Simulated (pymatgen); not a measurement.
# GeS₂ seen with X-rays and with neutrons

GeS₂, tetragonal, space group P4₂/nmc (No. 137), a = 3.487 Å and c = 11.380 Å (computed by DFT). Both patterns were computed from this one structure by kinematic theory, for Mo Kα₁ radiation (0.7093 Å) and neutrons of 2.52 Å (nuclear scattering alone). The axis d doesn’t depend on the wavelength, so lines of the same planes stand at the same place.

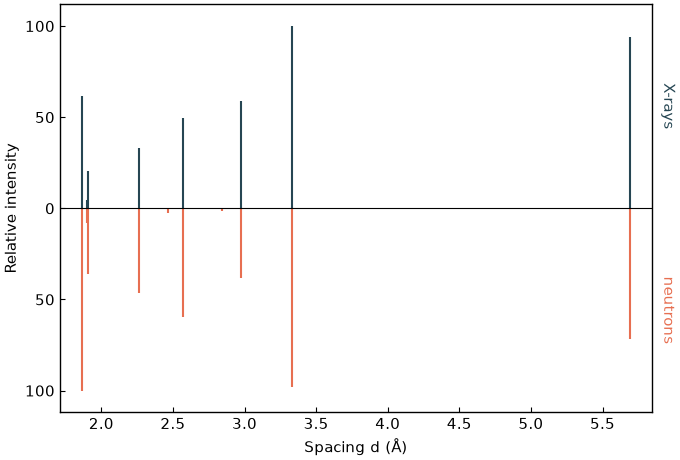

In the range that both cover, (101) (d = 3.334 Å) is the strongest line with X-rays and (114) (d = 1.863 Å) with neutrons. (114) goes from 62 % with X-rays to 100 % with neutrons. X-rays scatter from electrons, so Ge with 32 of them outweighs S with 16, and the atoms' scattering falls off towards small d. Neutrons scatter from nuclei, without such a fall-off, and with scattering lengths that have nothing to do with the number of electrons: 8.2 fm for Ge and 2.8 fm for S. The X-ray pattern was computed with B factors of 1.2 to 1.5 Å², the neutron pattern with a B factor of 1.0 Å². Both patterns are scaled to their strongest line in the range shown; lines under about 2 % are missing. The run says nothing on whether this crystal structure is the stable one.

Run times and hardware (pymatgen, GeS2), all on 1 thread of AMD EPYC 9R45 (Zen 5), shared host:

| run | wall time |
| --- | --- |
| X-ray powder pattern | 1.2 s |
| neutron powder pattern | 1.1 s |
